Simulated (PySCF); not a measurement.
# pentanal (C₅H₁₀O): electronic excitations at several levels of theory, part 2 of 2

PySCF 2.14.0. Atoms count from 0.

## 6. TDDFT and polarisability: PBE0/def2-SVPD

The job: settings as JSON, then the geometry in Å.

```
{"job": {"kind": "uv", "xc": "PBE0", "basis": "def2-SVPD", "ip": true}, "charge": 0, "multiplicity": 1}
C     -2.388250     0.252849    -0.200988
C     -1.123306    -0.274471     0.455484
C      0.150518     0.186376    -0.239456
C      1.417063    -0.303417     0.437668
C      2.689961     0.068603    -0.266474
O      2.751386     0.657040    -1.312728
H     -2.412940     1.354314    -0.193542
H     -3.292503    -0.104533     0.314359
H     -2.454699    -0.069181    -1.252417
H     -1.096216     0.038387     1.514711
H     -1.147831    -1.378865     0.472827
H      0.152064    -0.152177    -1.289067
H      0.172311     1.288302    -0.292221
H      1.497774     0.062780     1.478744
H      1.422833    -1.406574     0.537490
H      3.627475    -0.253390     0.261092
```

With the program's defaults for keys left out, this is: TDDFT PBE0/def2-SVPD, vertical, gas phase, core orbitals frozen in the response.

What it wrote:

```text
coarse grid: 12720 points
cycle   1  E = -271.0939031707  dE =  5.042e-01  |g| = 7.577e-01  |ddm| = 4.904e+00
cycle   2  E = -270.6969574648  dE =  3.969e-01  |g| = 1.597e+00  |ddm| = 2.919e+00
cycle   3  E = -271.2163375527  dE = -5.194e-01  |g| = 1.414e-01  |ddm| = 2.205e+00
cycle   4  E = -271.2206755669  dE = -4.338e-03  |g| = 5.947e-02  |ddm| = 2.371e-01
cycle   5  E = -271.2215167327  dE = -8.412e-04  |g| = 8.394e-03  |ddm| = 8.527e-02
cycle   6  E = -271.2215314889  dE = -1.476e-05  |g| = 3.265e-03  |ddm| = 1.811e-02
cycle   7  E = -271.2215338964  dE = -2.407e-06  |g| = 7.514e-04  |ddm| = 5.088e-03
final grid: 120968 points
cycle   8  E = -271.2676665554  dE = -2.348e-05  |g| = 1.156e-02  |ddm| = 1.017e-01
cycle   9  E = -271.2676062002  dE =  6.036e-05  |g| = 2.097e-02  |ddm| = 3.299e-02
cycle  10  E = -271.2676944345  dE = -8.823e-05  |g| = 2.573e-03  |ddm| = 2.169e-02
cycle  11  E = -271.2676959454  dE = -1.511e-06  |g| = 1.293e-04  |ddm| = 2.925e-03
cycle  12  E = -271.2676959486  dE = -3.184e-09  |g| = 7.950e-05  |ddm| = 4.498e-04
cycle  13  E = -271.2676959502  dE = -1.577e-09  |g| = 1.576e-05  |ddm| = 1.463e-04
cycle  14  E = -271.2676959503  dE = -5.934e-11  |g| = 2.776e-06  |ddm| = 3.140e-05
converged SCF energy = -271.2676959503

Static polarisability (au): isotropic 65.862, principal 53.788 66.565 77.233

Singlet excitations
state   eV       nm        f      main configurations
  1   4.3752    283.4   0.00023   H->L 0.99
  2   7.0058    177.0   0.01861   H->L+1 0.86, H->L+2 0.09
  3   7.5101    165.1   0.01137   H-1->L 0.96
  4   7.5891    163.4   0.03608   H->L+2 0.79, H->L+4 0.11, H->L+1 0.09
  5   7.7992    159.0   0.00125   H-2->L 0.81, H-3->L 0.12
  6   7.8489    158.0   0.00027   H-3->L 0.81, H-2->L 0.14
  7   7.9266    156.4   0.00168   H->L+3 0.89
  8   8.1692    151.8   0.00874   H->L+5 0.91
  9   8.2612    150.1   0.07729   H->L+4 0.79, H->L+2 0.09
 10   8.3940    147.7   0.10144   H-4->L 0.89

Triplet excitations (Tamm-Dancoff, eV): 3.7280 6.0166 6.8217 7.3991
Vertical ionisation energy (delta-SCF) = 9.7681 eV
```

It took 56 s on 1 thread of Arm Neoverse V1, shared host; peak memory 0.82 GiB.

This run: HOMO -7.47 eV, LUMO -0.68 eV; lowest singlet 4.38 eV.

## 7. Excited states and response: BHandHLYP/def2-SVPD

Same as in step 6 but for these lines:

```diff
@@ -1,2 +1,2 @@
-{"job": {"kind": "uv", "xc": "PBE0", "basis": "def2-SVPD", "ip": true}, "charge": 0, "multiplicity": 1}
+{"job": {"kind": "uv", "xc": "BHandHLYP", "basis": "def2-SVPD", "ip": true}, "charge": 0, "multiplicity": 1}
 C     -2.388250     0.252849    -0.200988
```

Method: TDDFT BHandHLYP/def2-SVPD, vertical, gas phase, core orbitals frozen in the response.

What it wrote:

```text
coarse grid: 12720 points
cycle   1  E = -271.2566767028  dE =  6.641e-01  |g| = 7.370e-01  |ddm| = 4.864e+00
cycle   2  E = -271.1140907548  dE =  1.426e-01  |g| = 1.172e+00  |ddm| = 2.117e+00
cycle   3  E = -271.3783076856  dE = -2.642e-01  |g| = 6.140e-02  |ddm| = 1.375e+00
cycle   4  E = -271.3790694837  dE = -7.618e-04  |g| = 3.928e-02  |ddm| = 1.266e-01
cycle   5  E = -271.3794705183  dE = -4.010e-04  |g| = 4.926e-03  |ddm| = 6.217e-02
cycle   6  E = -271.3794788458  dE = -8.327e-06  |g| = 2.048e-03  |ddm| = 1.256e-02
final grid: 120968 points
cycle   7  E = -271.4181024148  dE = -2.041e-05  |g| = 3.694e-03  |ddm| = 6.934e-02
cycle   8  E = -271.4181017670  dE =  6.478e-07  |g| = 4.460e-03  |ddm| = 1.077e-02
cycle   9  E = -271.4181058815  dE = -4.114e-06  |g| = 5.966e-04  |ddm| = 4.983e-03
cycle  10  E = -271.4181059592  dE = -7.773e-08  |g| = 2.266e-04  |ddm| = 8.010e-04
cycle  11  E = -271.4181059717  dE = -1.256e-08  |g| = 3.359e-05  |ddm| = 4.596e-04
cycle  12  E = -271.4181059721  dE = -3.857e-10  |g| = 1.625e-05  |ddm| = 7.625e-05
converged SCF energy = -271.4181059721

Static polarisability (au): isotropic 63.932, principal 52.869 64.815 74.113

Singlet excitations
state   eV       nm        f      main configurations
  1   4.5549    272.2   0.00026   H->L 0.95
  2   7.7474    160.0   0.02502   H->L+1 0.72, H->L+2 0.16, H->L+3 0.09
  3   8.5760    144.6   0.06278   H->L+2 0.48, H->L+4 0.38, H->L+1 0.10
  4   8.7719    141.3   0.01680   H->L+3 0.56, H->L+6 0.16, H-4->L 0.09
  5   8.8531    140.0   0.00754   H-3->L 0.40, H-6->L 0.12, H-1->L 0.09
  6   8.9109    139.1   0.08117   H-1->L 0.44, H-4->L 0.20, H-3->L 0.13
  7   9.0279    137.3   0.00527   H->L+5 0.36, H-2->L 0.29, H-9->L 0.09
  8   9.1100    136.1   0.00495   H->L+5 0.49, H-2->L 0.18, H-3->L 0.15
  9   9.1958    134.8   0.00432   H-1->L+1 0.78, H-1->L+2 0.11
 10   9.3323    132.9   0.06773   H->L+4 0.42, H->L+2 0.24

Triplet excitations (Tamm-Dancoff, eV): 3.9489 5.9096 7.5408 8.2299
Vertical ionisation energy (delta-SCF) = 9.8266 eV
```

Wall time 56 s (1 thread of Arm Neoverse V1, shared host); peak memory 0.86 GiB.

In short: HOMO -9.04 eV, LUMO 0.59 eV; lowest singlet 4.55 eV.

## 8. TDDFT and polarisability: CAM-B3LYP/def2-SVPD

Same as in step 7 but for these lines:

```diff
@@ -1,2 +1,2 @@
-{"job": {"kind": "uv", "xc": "BHandHLYP", "basis": "def2-SVPD", "ip": true}, "charge": 0, "multiplicity": 1}
+{"job": {"kind": "uv", "xc": "CAM-B3LYP", "basis": "def2-SVPD", "ip": true}, "charge": 0, "multiplicity": 1}
 C     -2.388250     0.252849    -0.200988
```

Level: TDDFT CAM-B3LYP/def2-SVPD, vertical, gas phase, core orbitals frozen in the response.

What it wrote:

```text
coarse grid: 12720 points
cycle   1  E = -271.2490452951  dE =  6.634e-01  |g| = 7.855e-01  |ddm| = 5.096e+00
cycle   2  E = -271.0172064083  dE =  2.318e-01  |g| = 1.388e+00  |ddm| = 2.332e+00
cycle   3  E = -271.3823822400  dE = -3.652e-01  |g| = 7.084e-02  |ddm| = 1.560e+00
cycle   4  E = -271.3833536086  dE = -9.714e-04  |g| = 4.285e-02  |ddm| = 1.487e-01
cycle   5  E = -271.3838048039  dE = -4.512e-04  |g| = 5.829e-03  |ddm| = 6.269e-02
cycle   6  E = -271.3838145742  dE = -9.770e-06  |g| = 2.055e-03  |ddm| = 1.456e-02
final grid: 120968 points
cycle   7  E = -271.4436080375  dE = -3.138e-05  |g| = 4.549e-03  |ddm| = 7.167e-02
cycle   8  E = -271.4436058890  dE =  2.149e-06  |g| = 5.917e-03  |ddm| = 1.270e-02
cycle   9  E = -271.4436129031  dE = -7.014e-06  |g| = 8.824e-04  |ddm| = 6.110e-03
cycle  10  E = -271.4436130616  dE = -1.585e-07  |g| = 2.077e-04  |ddm| = 1.055e-03
cycle  11  E = -271.4436130720  dE = -1.036e-08  |g| = 3.011e-05  |ddm| = 4.590e-04
cycle  12  E = -271.4436130722  dE = -2.735e-10  |g| = 1.312e-05  |ddm| = 6.830e-05
converged SCF energy = -271.4436130722

Static polarisability (au): isotropic 65.419, principal 53.938 66.317 76.001

Singlet excitations
state   eV       nm        f      main configurations
  1   4.3801    283.1   0.00025   H->L 0.98
  2   7.2342    171.4   0.02261   H->L+1 0.69, H->L+2 0.16, H->L+3 0.11
  3   8.0867    153.3   0.06995   H->L+4 0.45, H->L+2 0.42
  4   8.2856    149.6   0.03562   H-1->L 0.44, H-4->L 0.21, H->L+3 0.20
  5   8.3375    148.7   0.00950   H->L+3 0.35, H-3->L 0.16, H-1->L 0.14
  6   8.3772    148.0   0.01654   H-3->L 0.49, H-1->L 0.13
  7   8.5407    145.2   0.00839   H->L+5 0.83, H->L+8 0.11
  8   8.6286    143.7   0.00064   H-2->L 0.63, H-3->L 0.13
  9   8.8422    140.2   0.00272   H-1->L+1 0.78, H-1->L+2 0.11
 10   8.9617    138.3   0.05637   H->L+4 0.35, H->L+2 0.30

Triplet excitations (Tamm-Dancoff, eV): 3.7780 6.0858 7.0563 7.8508
Vertical ionisation energy (delta-SCF) = 9.9775 eV
```

Run time: 66 s. Hardware: 1 thread of Arm Neoverse V1, shared host; peak memory 0.93 GiB.

This run: HOMO -8.95 eV, LUMO 0.54 eV; lowest singlet 4.38 eV.

## 9. Side by side: electronic excitations

Excitations and ground-state properties, with basis size and wall time:

```csv
run,lowest singlet (eV),brightest (eV),f,gap (eV),α (Å³),μ (D),functions,time
LDA/def2-SVPD,4.13,7.02,0.088,3.85,10.35,2.78,203,81 s
PBE/def2-SVPD,4.22,6.99,0.094,3.98,10.19,2.69,203,2.2 min
B3LYP/def2-SVPD,4.36,8.14,0.083,6.27,9.86,2.80,203,59 s
PBE0/def2-SVPD,4.38,8.39,0.101,6.79,9.76,2.80,203,56 s
BHandHLYP/def2-SVPD,4.55,8.91,0.081,9.63,9.47,2.94,203,56 s
CAM-B3LYP/def2-SVPD,4.38,8.09,0.070,9.49,9.69,2.86,203,66 s
```

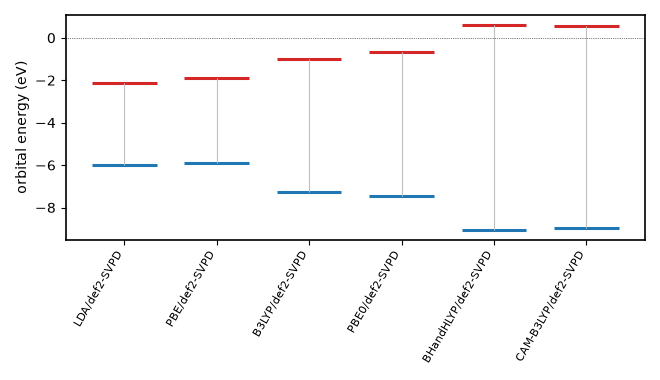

HOMO (blue) and LUMO (red) run by run.

Measured dipole: 2.57 D (unstated (gas or solution; conformer average); Muller, Mokrushina, Arlt, J. Chem. Eng. Data 57 (2012) 1231, supporting information).

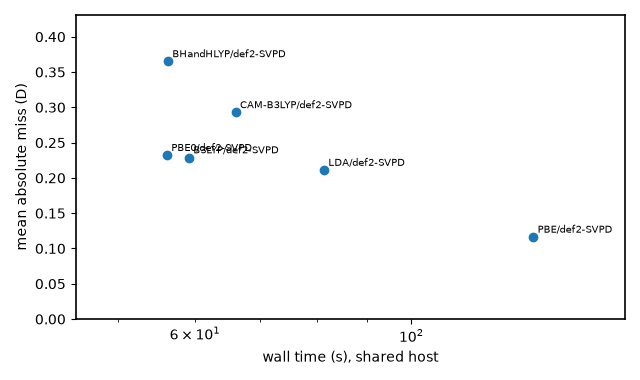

Cost against miss for the measured dipole.

## 10. Summary of results

What follows sums up all 2 parts.

| quantity | value |
| --- | --- |
| point group | C1 |
| rotational constants (main isotopes) | 10.45, 1.47, 1.33 GHz |
| lowest singlet (LDA/def2-SVPD) | 4.13 eV (300 nm), f = 0.000 |
| brightest single state of those computed | state 10, 7.02 eV, f = 0.088 |
| lowest triplet | 3.60 eV |
| vertical ionisation energy (ΔSCF) | 9.56 eV |
| vertical electron affinity (ΔSCF) | -1.24 eV (unbound: the value hangs on the basis) |
| range of the lowest singlet | 4.13 to 4.55 eV |

In words: Single values in the summary come from the first run of each kind that ended normally (LDA/def2-SVPD), which need not be the best level. The start was shaken at random, so part of the energy gained undoes that. Relaxing lowered the energy by 0.969 eV in 7 steps; the close pair that moved most is C2–C3, from 1.661 to 1.517 Å. No frequency check was run at this level, so the end point may be a saddle. The first singlet state (HOMO→LUMO 1.00) lies at 4.13 eV and is dark; of the 10 states computed, the strongest absorption comes from state 10 at 7.02 eV (the last computed, so partners may be missing). The lowest triplet lies 0.53 eV below the lowest singlet (triplets in Tamm-Dancoff, singlets in full TDDFT). The orbital energy would give 6.00 eV for ionisation, ΔSCF gives 9.56 eV. The dipole moment, 2.78 D, compares with 2.57 D measured (one conformer here). The lowest singlet runs from 4.13 eV (LDA/def2-SVPD) to 4.55 eV (BHandHLYP/def2-SVPD), while the orbital gap spans 3.85 to 9.63 eV: the excitation energy moves far less from run to run than the orbital gap does. The lowest state need not be the same one in every run. The runs solved for a few states only, so the brightest column depends on that window. For the measured dipole, PBE/def2-SVPD misses least (0.12 D, 2.2 min) and BHandHLYP/def2-SVPD most (0.37 D, 56 s); the quickest, PBE0/def2-SVPD, misses by 0.23 D in 56 s. One molecule ranks no method: errors cancel, and vibration and temperature are missing from all runs.
